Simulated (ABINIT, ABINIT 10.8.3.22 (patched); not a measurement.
## How the form of the self-energy moves the gap of BP (P6_3mc)

Wanted: the gap of BP (P6_3mc) under several approximations, with cost.

Main program and level: ABINIT 10.8.3.22 (patched build); LDA and many-body steps on it, plane waves.

### Step 1. Set-up

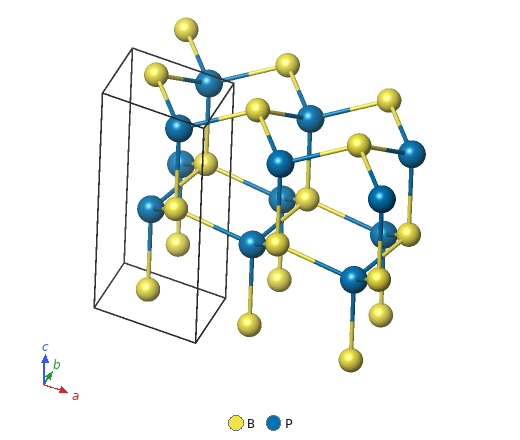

The cell as given, slightly off an axis (boron yellow, phosphorus blue). 3×2×1 cells are drawn. Some periodic images of atoms are drawn too.

The cell and positions are those that the Materials Project relaxed with its own functionals (PBE, PBE+U or r2SCAN), kept fixed. This is not the form that BP usually takes at ambient conditions.

### Step 2. Empty states on the mesh, 3×3×2 mesh, 61 bands

This step: ABINIT 10.8.3.22 (patched build); DFT, LDA, plane waves, norm-conserving pseudopotentials.

The sums over transitions need many empty states on a uniform mesh; this step solves for them.

run.abi

```
acell 3*1.0 Angstrom
rprim 
  3.188315636131 0.000000000018 0.000000000000
  -1.594157818081 2.761162336164 0.000000000000
  0.000000000000 0.000000000000 5.290073530000
ntypat 2
znucl 5 15
natom 4
typat 1 1 2 2
xred 
  0.666666666667 0.333333333333 0.500407340000
  0.333333333333 0.666666666667 0.000407340000
  0.666666666667 0.333333333333 0.874592660000
  0.333333333333 0.666666666667 0.374592660000
pp_dirpath "pseudos"
pseudos "B.upf, P.upf"
ecut 34
ngkpt 3 3 2
nshiftk 1
shiftk 0 0 0
kptopt 1
chksymbreak 0
iscf -2
irdden 1
istwfk *1
nband 61
nbdbuf 4
tolwfr 1e-09
nstep 60
prtvol 0
indata_prefix "in"
outdata_prefix "out"
tmpdata_prefix "tmp"
```

The run is started by

```bash
> abinit run.abi > log
```

Numbers of over 12 decimals in the logs are rounded to 6 here.

What it wrote:

```text
.Version 10.8.3.22 of ABINIT. v10.8.2 released Aug 2026.

 Symmetries : space group P6_3 m c (#186); Bravais hP (primitive hexag.)
[... echo of the input left out ...]
== DATASET  1 ==================================================================
-   mpi_nproc: 1, omp_nthreads: -1 (-1 if OMP is not activated)

--- !DatasetInfo
iteration_state: {dtset: 1, }
dimensions: {natom: 4, nkpt: 6, mband: 61, nsppol: 1, nspinor: 1, nspden: 1, mpw: 2994, }
cutoff_energies: {ecut:  34.0, pawecutdg:  -1.0, }
[...]
1.53774    1.53774    1.65910    1.65910    1.72045    1.72045    1.83988    1.83988
   1.87549    1.87637    1.97467    1.99807    1.99807    2.07131    2.07131    2.09222
   2.13332    2.13332    2.19532    2.19994    2.20024
 prteigrs : prtvol=0 or 1, do not print more k-points.

== END DATASET(S) ==============================================================
================================================================================

 -outvars: echo values of variables after computation  --------
            nband          61
             nkpt           6
          spgroup         186
 [... the other variables as echoed above ...]

 Calculation completed.
```

Wall time 21 s (1 MPI rank of Arm Neoverse V2, shared host); peak memory 0.07 GiB.

Numbers from this step:

```
gap                                                           : 0.9249 eV
k of the valence top                                          : 0, 0, 0
k of the conduction bottom                                    : 0.3333, 0.3333, 0
least direct gap                                              : 2.730 eV
k points computed                                             : 6
lowest point of the top converged band, above the valence top : 45.82 eV
```

On this mesh the gap is 0.925 eV.

The density comes from a self-consistent run that is not shown.

### Step 3. Screening, 3×3×2 mesh, 57 bands, screening to 122.5 eV

The RPA dielectric matrix is built and inverted for each q.

This step: RPA screening on LDA, plane waves, norm-conserving pseudopotentials.

run.abi, as its differences from that of step 2:

```diff
@@ -22,10 +22,11 @@
 chksymbreak 0
-iscf -2
-irdden 1
 istwfk *1
-nband 61
-nbdbuf 4
-tolwfr 1e-09
-nstep 60
-prtvol 0
+occopt 1
+irdwfk 1
+optdriver 3
+nband 57
+ecuteps 4.5
+inclvkb 2
+awtr 1
+symchi 1
 indata_prefix "in"
```

The run is started by

```bash
> abinit run.abi > log
```

What it wrote:

```text
.Version 10.8.3.22 of ABINIT. v10.8.2 released Aug 2026.

 Symmetries : space group P6_3 m c (#186); Bravais hP (primitive hexag.)
[... echo of the input left out ...]
== DATASET  1 ==================================================================
-   mpi_nproc: 1, omp_nthreads: -1 (-1 if OMP is not activated)

--- !DatasetInfo
iteration_state: {dtset: 1, }
dimensions: {natom: 4, nkpt: 6, mband: 57, nsppol: 1, nspinor: 1, nspden: 1, mpw: 2994, }
cutoff_energies: {ecut:  34.0, pawecutdg:  -1.0, }
electrons: {nelect:   1.60000000E+01, charge:   0.00000000E+00, occopt:   1.00000000E+00, tsmear:   1.00000000E-02, }

 SCREENING: Calculation of the susceptibility and dielectric matrices

 Based on a program developped by R.W. Godby, V. Olevano, G. Onida, and L. Reining.
 Incorporated in ABINIT by V. Olevano, G.-M. Rignanese, and M. Torrent.
.Using double precision arithmetic ; gwpc =  8

[... cell and pseudopotentials left out ...]
--------------------------------------------------------------------------------

 ==== K-mesh for the wavefunctions ====
 Number of points in the irreducible wedge :     6
[... list of points left out ...]
 Together with 12 symmetry operations and time-reversal symmetry
 yields    18 points in the full Brillouin Zone.

 ==== Q-mesh for the screening function ====
 Number of points in the irreducible wedge :     6
[... list of points left out ...]
 Together with 12 symmetry operations and time-reversal symmetry
 yields    18 points in the full Brillouin Zone.

 setmesh: FFT mesh size selected  =    20x   20x   36
          total number of points  =        14400

 vcoul_init : cutoff-mode = AUXILIARY_FUNCTION
 q-points for optical limit:   1
     1)      0.000010    0.000020    0.000030

- screening: taking advantage of time-reversal symmetry
- Maximum band index for partially occupied states nbvw = 8
- Remaining bands to be divided among processors   nbcw = 49
- Number of bands treated by each node ~49

 Number of electrons calculated from density =   16.0000; Expected =   16.0000
 average of density, n =  0.050911
 r_s =    1.6738
 omega_plasma =   21.7651 [eV]

 calculating chi0 at frequencies [eV] :
  1    0.000000E+00    0.000000E+00
  2    0.000000E+00    2.176506E+01

--------------------------------------------------------------------------------
  q-point number  1        q = ( 0.000000, 0.000000, 0.000000) [r.l.u.]
--------------------------------------------------------------------------------
[... chi0 elements left out ...]
 For q-point:  0.000010 0.000020 0.000030
  dielectric constant =  12.9286
  dielectric constant without local fields =  14.2844

  Average fulfillment of the sum rule on Im[epsilon] for q-point    1 :     69.45  [%]
[... wings left out ...]
  q-point number  2        q = ( 0.333333, 0.000000, 0.000000) [r.l.u.]
--------------------------------------------------------------------------------
[... chi0 elements left out ...]
  Average fulfillment of the sum rule on Im[epsilon] for q-point    2 :     76.50  [%]

 [... 4 further q-points ...]
```

Wall time 7.9 s (1 MPI rank); peak memory 0.15 GiB.

This step gave:

```yaml
eps_infinity_with_local_fields_on_this_mesh_along_the_program_s_q_direction: 12.93
the_same_without_local_fields: 14.28
plasma_frequency: 21.77 eV
plane_waves_in_the_screening_matrix: 135
```

Local fields lower ε∞ by 9 %. On a Γ-centred mesh this coarse the value itself is usually too large, while a short band sum pulls it down.

### Step 4. G0W0, Godby-Needs plasmon pole

The self-energy is evaluated for the states that the input lists, and the levels follow from it, in one-shot runs by the linearised quasiparticle equation.

This step: G0W0 on LDA, plane waves, norm-conserving pseudopotentials.

run.abi, as its differences from that of step 3:

```diff
@@ -25,8 +25,17 @@
 irdwfk 1
-optdriver 3
+optdriver 4
 nband 57
+gwcalctyp 0
+ecutsigx 34
+symsigma 1
+nkptgw 2
+kptgw 
+  0.0000000000 0.0000000000 0.0000000000
+  0.3333333333 0.3333333333 0.0000000000
+bdgw 
+  7 10
+  6 11
 ecuteps 4.5
-inclvkb 2
-awtr 1
-symchi 1
+irdscr 1
+ppmodel 1
 indata_prefix "in"
```

The run is started by

```bash
> abinit run.abi > log
```

What it wrote:

```text
.Version 10.8.3.22 of ABINIT. v10.8.2 released Aug 2026.

 Symmetries : space group P6_3 m c (#186); Bravais hP (primitive hexag.)
[... echo of the input left out ...]
== DATASET  1 ==================================================================
-   mpi_nproc: 1, omp_nthreads: -1 (-1 if OMP is not activated)

--- !DatasetInfo
iteration_state: {dtset: 1, }
dimensions: {natom: 4, nkpt: 6, mband: 57, nsppol: 1, nspinor: 1, nspden: 1, mpw: 2994, }
cutoff_energies: {ecut:  34.0, pawecutdg:  -1.0, }
electrons: {nelect:   1.60000000E+01, charge:   0.00000000E+00, occopt:   1.00000000E+00, tsmear:   1.00000000E-02, }

 SIGMA: Calculation of the GW corrections

 Based on a program developped by R.W. Godby, V. Olevano, G. Onida, and L. Reining.
 Incorporated in ABINIT by V. Olevano, G.-M. Rignanese, and M. Torrent.
.Using double precision arithmetic ; gwpc =  8

[... cell and pseudopotentials left out ...]
--------------------------------------------------------------------------------

 ==== K-mesh for the wavefunctions ====
 Number of points in the irreducible wedge :     6
[... list of points left out ...]
 Together with 12 symmetry operations and time-reversal symmetry
 yields    18 points in the full Brillouin Zone.

 ==== Q-mesh for screening function ====
 Number of points in the irreducible wedge :     6
[... list of points left out ...]
 Together with 12 symmetry operations and time-reversal symmetry
 yields    18 points in the full Brillouin Zone.

 vcoul_init : cutoff-mode = AUXILIARY_FUNCTION
 q-points for optical limit:   1
     1)      0.000010    0.000020    0.000030
 setmesh: FFT mesh size selected  =    27x   27x   54
          total number of points  =        39366

 Number of electrons calculated from density =   16.0000; Expected =   16.0000
 average of density, n =  0.050911
 r_s =    1.6738
 omega_plasma =   21.7651 [eV]

 === KS Band Gaps ===
  >>>> For spin  1
   Minimum direct gap =   2.7295 [eV], located at k-point      :   0.0000  0.0000  0.0000
   Fundamental gap    =   0.9250 [eV], Top of valence bands at :   0.0000  0.0000  0.0000
                                       Bottom of conduction at :   0.3333  0.3333  0.0000
 SIGMA fundamental parameters:
 PLASMON POLE MODEL  1
 number of plane-waves for SigmaX                 2973
 number of plane-waves for SigmaC and W            135
 number of plane-waves for wavefunctions          2973
 number of bands                                    57
 number of independent spin polarizations            1
 number of spinorial components                      1
 number of k-points in IBZ                           6
 number of q-points in IBZ                           6
 number of symmetry operations                      12
 number of k-points in BZ                           18
 number of q-points in BZ                           18
 number of frequencies for dSigma/dE                 9
 frequency step for dSigma/dE [eV]                0.25
 number of omega for Sigma on real axis              0
 max omega for Sigma on real axis  [eV]           0.00
 zcut for avoiding poles [eV]                     0.10

 EPSILON^-1 parameters (SCR file):
 dimension of the eps^-1 matrix on file            135
 dimension of the eps^-1 matrix used               135
 number of plane-waves for wavefunctions          2973
 number of bands                                    57
 number of q-points in IBZ                           6
 number of frequencies                               2
 number of real frequencies                          1
 number of imag frequencies                          1

 matrix elements of self-energy operator (all in [eV])

 Perturbative Calculation

--- !SelfEnergy_ee
iteration_state: {dtset: 1, }
kpoint     : [   0.000,    0.000,    0.000, ]
spin       : 1
KS_gap     :    2.730
QP_gap     :    3.545
Delta_QP_KS:    0.815
data: !SigmaeeData |
     Band     E0 <VxcDFT>   SigX SigC(E0)      Z dSigC/dE  Sig(E)    E-E0       E
        7   7.603 -13.385 -15.355   1.912   0.796  -0.255 -13.431  -0.046   7.557
        8   7.603 -13.385 -15.355   1.912   0.796  -0.255 -13.431  -0.046   7.557
        9  10.332 -11.841  -6.800  -4.079   0.800  -0.250 -11.071   0.770  11.102
       10  10.332 -11.841  -6.800  -4.079   0.800  -0.250 -11.071   0.770  11.102

--- !SelfEnergy_ee
iteration_state: {dtset: 1, }
kpoint     : [   0.333,    0.333,    0.000, ]
spin       : 1
KS_gap     :    5.738
QP_gap     :    6.631
Delta_QP_KS:    0.893
data: !SigmaeeData |
     Band     E0 <VxcDFT>   SigX SigC(E0)      Z dSigC/dE  Sig(E)    E-E0       E
        6   2.580 -12.132 -15.354   2.971   0.781  -0.280 -12.328  -0.196   2.384
        7   2.580 -12.132 -15.354   2.971   0.781  -0.280 -12.328  -0.196   2.384
        8   2.790 -12.129 -15.324   2.890   0.781  -0.280 -12.367  -0.238   2.551
        9   8.528 -10.277  -5.701  -3.775   0.818  -0.223  -9.622   0.655   9.183
       10  14.875 -12.471  -5.829  -5.359   0.776  -0.289 -11.476   0.995  15.871
       11  14.875 -12.471  -5.829  -5.359   0.776  -0.289 -11.476   0.995  15.871

== END DATASET(S) ==============================================================
================================================================================

 -outvars: echo values of variables after computation  --------
           etotal      0.0000000000E+00
            nband          57
             nkpt           6
          spgroup         186
 [... the other variables as echoed above ...]

 Calculation completed.
```

It took 5 s on 1 MPI rank; peak memory 0.15 GiB.

This step gave:

| Item | Value |
| --- | --- |
| G0W0 gap on the points computed | 1.626 eV |
| starting gap on the mesh | 0.9249 eV |
| k of the valence top | 0, 0, 0 |
| k of the conduction bottom | 0.3333, 0.3333, 0 |
| Z at the valence top | 0.796 |
| Z at the conduction bottom | 0.818 |
| least direct G0W0 gap on the computed points | 3.545 eV |

The gap on the mesh goes from 0.92 eV to 1.63 eV, a correction of +0.70 eV.

### Step 5. G0W0, Hybertsen-Louie plasmon pole

run.abi, as its differences from that of step 4:

```diff
@@ -39,3 +39,3 @@
 irdscr 1
-ppmodel 1
+ppmodel 2
 indata_prefix "in"
```

The run is started by

```bash
> abinit run.abi > log
```

What it wrote:

```text
.Version 10.8.3.22 of ABINIT. v10.8.2 released Aug 2026.

 Symmetries : space group P6_3 m c (#186); Bravais hP (primitive hexag.)
[... echo of the input left out ...]
== DATASET  1 ==================================================================
-   mpi_nproc: 1, omp_nthreads: -1 (-1 if OMP is not activated)

--- !DatasetInfo
iteration_state: {dtset: 1, }
dimensions: {natom: 4, nkpt: 6, mband: 57, nsppol: 1, nspinor: 1, nspden: 1, mpw: 2994, }
cutoff_energies: {ecut:  34.0, pawecutdg:  -1.0, }
electrons: {nelect:   1.60000000E+01, charge:   0.00000000E+00, occopt:   1.00000000E+00, tsmear:   1.00000000E-02, }

 SIGMA: Calculation of the GW corrections

 Based on a program developped by R.W. Godby, V. Olevano, G. Onida, and L. Reining.
 Incorporated in ABINIT by V. Olevano, G.-M. Rignanese, and M. Torrent.
.Using double precision arithmetic ; gwpc =  8

[... cell and pseudopotentials left out ...]
--------------------------------------------------------------------------------

 ==== K-mesh for the wavefunctions ====
 Number of points in the irreducible wedge :     6
[... list of points left out ...]
 Together with 12 symmetry operations and time-reversal symmetry
 yields    18 points in the full Brillouin Zone.

 ==== Q-mesh for screening function ====
 Number of points in the irreducible wedge :     6
[... list of points left out ...]
 Together with 12 symmetry operations and time-reversal symmetry
 yields    18 points in the full Brillouin Zone.

 vcoul_init : cutoff-mode = AUXILIARY_FUNCTION
 q-points for optical limit:   1
     1)      0.000010    0.000020    0.000030
 setmesh: FFT mesh size selected  =    27x   27x   54
          total number of points  =        39366

 Number of electrons calculated from density =   16.0000; Expected =   16.0000
[...]
number of omega for Sigma on real axis              0
 max omega for Sigma on real axis  [eV]           0.00
 zcut for avoiding poles [eV]                     0.10

 EPSILON^-1 parameters (SCR file):
 dimension of the eps^-1 matrix on file            135
 dimension of the eps^-1 matrix used               135
 number of plane-waves for wavefunctions          2973
 number of bands                                    57
 number of q-points in IBZ                           6
 number of frequencies                               2
 number of real frequencies                          1
 number of imag frequencies                          1

 matrix elements of self-energy operator (all in [eV])

 Perturbative Calculation

--- !SelfEnergy_ee
iteration_state: {dtset: 1, }
kpoint     : [   0.000,    0.000,    0.000, ]
spin       : 1
KS_gap     :    2.730
QP_gap     :    3.572
Delta_QP_KS:    0.842
data: !SigmaeeData |
     Band     E0 <VxcDFT>   SigX SigC(E0)      Z dSigC/dE  Sig(E)    E-E0       E
        7   7.603 -13.385 -15.355   1.743   0.813  -0.230 -13.569  -0.184   7.419
        8   7.603 -13.385 -15.355   1.743   0.813  -0.230 -13.569  -0.184   7.419
        9  10.332 -11.841  -6.800  -4.235   0.817  -0.224 -11.182   0.658  10.991
[...]
--- !SelfEnergy_ee
iteration_state: {dtset: 1, }
kpoint     : [   0.333,    0.333,    0.000, ]
spin       : 1
KS_gap     :    5.738
QP_gap     :    6.713
Delta_QP_KS:    0.975
data: !SigmaeeData |
     Band     E0 <VxcDFT>   SigX SigC(E0)      Z dSigC/dE  Sig(E)    E-E0       E
[...]
10  14.875 -12.471  -5.829  -5.382   0.804  -0.243 -11.458   1.013  15.889
       11  14.875 -12.471  -5.829  -5.382   0.804  -0.243 -11.458   1.013  15.889

== END DATASET(S) ==============================================================
================================================================================

 -outvars: echo values of variables after computation  --------
           etotal      0.0000000000E+00
            nband          57
             nkpt           6
          spgroup         186
 [... the other variables as echoed above ...]

 Calculation completed.
```

It took 4.8 s on 1 MPI rank; peak memory 0.15 GiB.

This step gave:

| Item | Value |
| --- | --- |
| G0W0 gap on the points computed | 1.617 eV |
| starting gap on the mesh | 0.9249 eV |
| k of the valence top | 0, 0, 0 |
| k of the conduction bottom | 0.3333, 0.3333, 0 |
| Z at the valence top | 0.813 |
| Z at the conduction bottom | 0.83 |
| least direct G0W0 gap on the computed points | 3.572 eV |

Against G0W0 in ABINIT (3×3×2 mesh, 57 bands, screening to 122.5 eV, Godby-Needs plasmon pole), the gap moves by −0.009 eV.

### Step 6. G0W0, von der Linden-Horsch plasmon pole

run.abi, as its differences from that of step 5:

```diff
@@ -39,3 +39,3 @@
 irdscr 1
-ppmodel 2
+ppmodel 3
 indata_prefix "in"
```

The run is started by

```bash
> abinit run.abi > log
```

What it wrote:

```text
.Version 10.8.3.22 of ABINIT. v10.8.2 released Aug 2026.

 Symmetries : space group P6_3 m c (#186); Bravais hP (primitive hexag.)
[... echo of the input left out ...]
== DATASET  1 ==================================================================
-   mpi_nproc: 1, omp_nthreads: -1 (-1 if OMP is not activated)

--- !DatasetInfo
iteration_state: {dtset: 1, }
dimensions: {natom: 4, nkpt: 6, mband: 57, nsppol: 1, nspinor: 1, nspden: 1, mpw: 2994, }
cutoff_energies: {ecut:  34.0, pawecutdg:  -1.0, }
[...]
Band     E0 <VxcDFT>   SigX SigC(E0)      Z dSigC/dE  Sig(E)    E-E0       E
[...]
10  14.875 -12.471  -5.829  -5.430   0.804  -0.244 -11.496   0.975  15.850
       11  14.875 -12.471  -5.829  -5.430   0.804  -0.244 -11.496   0.975  15.850

== END DATASET(S) ==============================================================
================================================================================

 -outvars: echo values of variables after computation  --------
           etotal      0.0000000000E+00
            nband          57
             nkpt           6
          spgroup         186
 [... the other variables as echoed above ...]

 Calculation completed.
```

The job ended after 3 s (1 MPI rank; peak memory 0.16 GiB).

Numbers from this step:

| Property | Result |
| --- | --- |
| G0W0 gap on the points computed | 1.584 eV |
| starting gap on the mesh | 0.9249 eV |
| k of the valence top | 0, 0, 0 |
| k of the conduction bottom | 0.3333, 0.3333, 0 |
| least direct G0W0 gap on the computed points | 3.568 eV |

Against G0W0 in ABINIT (3×3×2 mesh, 57 bands, screening to 122.5 eV, Godby-Needs plasmon pole), the gap moves by −0.042 eV.

(Part 1 of 3 ends here.)

[Paths, hosts, dates, memory and timing lines, banners, echoed tables and standing remarks are left out of the program output.]

[Logs are printed without paths, hosts, clocks, repeated set-up lines and the standing remarks that a program may print on its own settings, such as how far it seeks lower states.]

[Runs of the session that timed out or met a known fault of the program may be left out.]

[Hosts, paths, dates, database ids (printed as entryN), source tags and the programs' standing remarks are cut or masked in the printed files.]

[G0W0 gaps are taken among the corrected bands and points alone; a level outside them can change the order at an edge.]

[Where the unnamed code stands beside ABINIT at settings called matched, ABINIT's density can come from a denser mesh and the files from another edition; pairs whose starting gaps differed by over 0.03 eV were left out, so agreement reads better than it is.]
